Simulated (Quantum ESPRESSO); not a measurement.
## Angle-resolved view of the (110) face of bcc W (8-atom slab)

Wanted: the bands by layer, the work function or ionisation potential, and valence spectra of the (110) face of bcc W (8-atom slab). Spin–orbit coupling is left out of the bands unless a step names it.

From the literature, measured:
- Work function, clean W(110), literature thermionic value: 5.25 eV (thermionic emission (literature); single crystal used for calibration; Literature thermionic value used here to calibrate the spectrometer). Quoted in “Viable thermionic emission from graphene-covered metals”, 2012, arxiv:1204.5260.
- Band energy, binding energy below Fermi level of the linear surface-band crossing at kx = 0.80 A^-1, ky = 0 (a figure caption prints 0.84 eV instead): 0.96 eV (spin-resolved time-of-flight momentum microscopy (ARPES); clean W(110) single-crystal surface; Paper is inconsistent: a figure caption reportedly prints 0.84 eV for this crossing; described as an anomalous surface resonance.). “Spin texture of time-reversal symmetry invariant surface states on W(110)”, 2016, pmc:4942615.
- Relaxation, clean W(110), change of first interlayer spacing d12: -3.1 % (earlier experiment quoted in table; clean W(110) surface; quoted from earlier experiment; caption says percentage is of the bulk lattice constant, not explicitly of the interlayer spacing). Quoted in “Strain relaxation in small adsorbate islands: O on W(110)”, 2008, arxiv:0804.3953.

Main program and level: Quantum ESPRESSO 7.5; DFT, PBEsol, plane waves, ultrasoft GBRV pseudopotentials, scalar-relativistic.

## (1) The starting structure

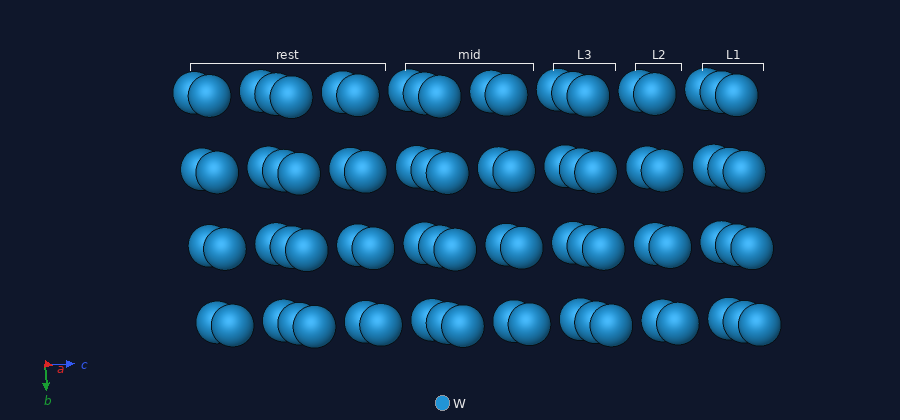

The cell as given, from the side, with the c axis across the page (tungsten blue). 2×3×1 cells are drawn. Some periodic images of atoms are drawn too.

The cell holds 8 atoms: 8 W. Its edges and angles: a = 3.165 Å, b = 2.741 Å, c = 29.666 Å, α = 90.0°, β = 90.0°, γ = 54.7°. It derives from W. How the cell was made: stoichiometric; both faces alike; layers: 8. Regions: L1, 1 atom (1 W); L2, 1 atom (1 W); L3, 1 atom (1 W); mid, 2 atoms (2 W); rest, 3 atoms (3 W). Vacuum lies along c.

## (2) Relaxation

The cut or typed positions aren't at rest, and spectra shift with geometry, so the relaxation comes first. 2 atoms are held to stand for the bulk.

Input file relax.in:

```
&control
  calculation = 'relax'
  prefix = 'pes'
  outdir = './tmp'
  pseudo_dir = './pp'
  tprnfor = .true.
  nstep = 45
  forc_conv_thr = 0.00117
/
&system
  ibrav = 0
  nat = 8
  ntyp = 1
  ecutwfc = 40.0
  ecutrho = 200.0
  occupations = 'smearing'
  nbnd = 64
  smearing = 'fd'
  degauss = 0.00367
/
&electrons
  conv_thr = 4.8e-08
  mixing_beta = 0.3
  electron_maxstep = 120
  mixing_mode = 'local-TF'
/
&ions
/
ATOMIC_SPECIES
W 183.8400 w_pbesol_v1.2.uspp.F.UPF
CELL_PARAMETERS angstrom
 3.165000000 0.000000000 0.000000000
 1.582500000 2.237992962 0.000000000
 0.000000000 0.000000000 29.665950737
ATOMIC_POSITIONS crystal
W 0.000000000 0.000000000 0.764039250
W 0.500000000 0.000000000 0.688599464
W 0.000000000 0.000000000 0.613159678
W 0.500000000 0.000000000 0.537719893 0 0 0
W 0.000000000 0.000000000 0.462280107 0 0 0
W 0.500000000 0.000000000 0.386840322
W 0.000000000 0.000000000 0.311400536
W 0.500000000 0.000000000 0.235960750
K_POINTS automatic
14 14 1 0 0 0
```

The run is started by

```sh
$ OMP_NUM_THREADS=1 mpirun -n 4 pw.x -nk 4 -in relax.in > relax.out
```

The log of the run:

```text
Program PWSCF v.7.5 starts

     This program is part of the open-source Quantum ESPRESSO suite
     for quantum simulation of materials; please cite
         "P. Giannozzi et al., J. Phys.:Condens. Matter 21 395502 (2009);
         "P. Giannozzi et al., J. Phys.:Condens. Matter 29 465901 (2017);
         "P. Giannozzi et al., J. Chem. Phys. 152 154105 (2020);
          URL
     in publications or presentations arising from this work. More details at

     Parallel version (MPI & OpenMP), running on       4 processor cores
     Number of MPI processes:                 4
     Threads/MPI process:                     1

     MPI processes distributed on     1 nodes
     129053 MiB available memory on the printing compute node when the environment starts

     Current dimensions of program PWSCF are:
     Max number of different atomic species (ntypx) = 10
     Max number of k-points (npk) =  40000
     Max angular momentum in pseudopotentials (lmaxx) =  4
     Message from routine setup:
     using ibrav=0 with symmetry is DISCOURAGED, use correct ibrav instead

     K-points division:     npool     =       4
     Subspace diagonalization in iterative solution of the eigenvalue problem:
     a serial algorithm will be used

     G-vector sticks info
     --------------------
     sticks:   dense  smooth     PW     G-vecs:    dense   smooth      PW
     Sum         399     321    117                67727    48413   10041

     Using Slab Decomposition

     bravais-lattice index     =            0
     lattice parameter (alat)  =       5.9810  a.u.
     unit-cell volume          =    1418.0362 (a.u.)^3
     number of atoms/cell      =            8
     number of atomic types    =            1
     number of electrons       =       112.00
     number of Kohn-Sham states=           64
     kinetic-energy cutoff     =      40.0000  Ry
     charge density cutoff     =     200.0000  Ry
     scf convergence threshold =      4.8E-08
     mixing beta               =       0.3000
     number of iterations used =            8  local-TF  mixing
     energy convergence thresh.=      1.0E-04
     force convergence thresh. =      1.2E-03
     Exchange-correlation= SLA  PW   PSX  PSC
                           (   1   4  10   8   0   0   0)
     nstep                     =           45

     celldm(1)=   5.980983  celldm(2)=   0.000000  celldm(3)=   0.000000
     celldm(4)=   0.000000  celldm(5)=   0.000000  celldm(6)=   0.000000

     crystal axes: (cart. coord. in units of alat)
               a(1) = (   1.000000   0.000000   0.000000 )
               a(2) = (   0.500000   0.707107   0.000000 )
               a(3) = (   0.000000   0.000000   9.373128 )

     reciprocal axes: (cart. coord. in units 2 pi/alat)
               b(1) = (  1.000000 -0.707107  0.000000 )
[...]
k =-0.5000 0.6566 0.0000 (  6080 PWs)   bands (ev):

[...]
the Fermi energy is    11.7341 ev

!    total energy              =   -1272.09600457 Ry
[...]
smearing contrib. (-TS)   =      -0.00264763 Ry
     internal energy E=F+TS    =   -1272.09335694 Ry

     The total energy is F=E-TS. E is the sum of the following terms:
     one-electron contribution =   -9489.48796797 Ry
     hartree contribution      =    4767.92051332 Ry
     xc contribution           =    -327.94421417 Ry
     ewald contribution        =    3777.41831189 Ry

     convergence has been achieved in  16 iterations

[...]
Forces acting on atoms (cartesian axes, Ry/au):

[...]
atom    7 type  1   force =     0.00000000    0.00000000    0.00537956
     atom    8 type  1   force =     0.00000000   -0.00000000    0.00137712

     Total force =     0.008515     Total SCF correction =     0.000022
     Energy error            =      1.7E-04 Ry
     Gradient error          =      5.4E-03 Ry/Bohr

     number of scf cycles    =   6
     number of bfgs steps    =   5

     energy             old  =   -1272.0958376149 Ry
     energy             new  =   -1272.0960045737 Ry

     CASE: energy            _new < energy            _old

     new trust radius        =       0.0199860018 bohr
     new conv_thr            =       0.0000000008 Ry

ATOMIC_POSITIONS (crystal)
[...]
W                0.5000000000        0.0000000000        0.5377198930    0   0   0
W                0.0000000000        0.0000000000        0.4622801070    0   0   0
[...]
W                0.0000000000       -0.0000000000        0.3109164881
W                0.5000000000       -0.0000000000        0.2385281966

     XML data file
     NEW-OLD atomic charge density approx. for the potential

[...]
per-process dynamical memory:   185.7 Mb

     Self-consistent Calculation

[...]
total energy              =   -1272.09618595 Ry
     estimated scf accuracy    <       0.00000014 Ry

     iteration # 18     ecut=    40.00 Ry     beta= 0.30
     Davidson diagonalization with overlap
     ethr =  1.25E-10,  avg # of iterations =  2.1

     negative rho (up, down):  5.085E-01 0.000E+00

     total cpu time spent up to now is     2383.0 secs

     total energy              =   -1272.09618595 Ry
     estimated scf accuracy    <       0.00000005 Ry

     iteration # 19     ecut=    40.00 Ry     beta= 0.30
     Davidson diagonalization with overlap
     ethr =  4.33E-11,  avg # of iterations =  4.4

     negative rho (up, down):  5.085E-01 0.000E+00

     total cpu time spent up to now is     2397.5 secs

     End of self-consistent calculation

[...]
k = 0.0000-0.7071 0.0000 (  6058 PWs)   bands (ev):

[...]
k = 0.0714-0.0505 0.0000 (  6014 PWs)   bands (ev):

[...]
k = 0.0714 0.3536 0.0000 (  5992 PWs)   bands (ev):

[...]
k = 0.0714 0.4546 0.0000 (  6034 PWs)   bands (ev):

[...]
-26.4823 -26.4172 -26.3821 -26.2524 -26.2479 -26.2266 -26.1096 -26.0677
     5.4488   5.8207   6.4119   6.7696   6.9735   6.9740   7.0552   7.1018
     7.1699   7.4545   7.9691   8.3087   8.5950   8.7547   9.0044
```

The job ended after 46 min (4 MPI ranks of Intel Xeon at 2.70GHz, shared host).

The run was cut off at its time limit.

(Part 1 of 5 ends here.)

[Logs are printed without paths, hosts, clocks, repeated set-up lines and the standing remarks that a program may print on its own settings, such as how far it seeks lower states.]

[Hosts, paths, dates, database ids (printed as entryN), source tags and the programs' standing remarks are cut or masked in the printed files.]

[Maps of the electrostatic potential energy from the unnamed code leave out the sawtooth potential of an applied field or a dipole correction, so their vacuum need not be flat; work functions include it.]
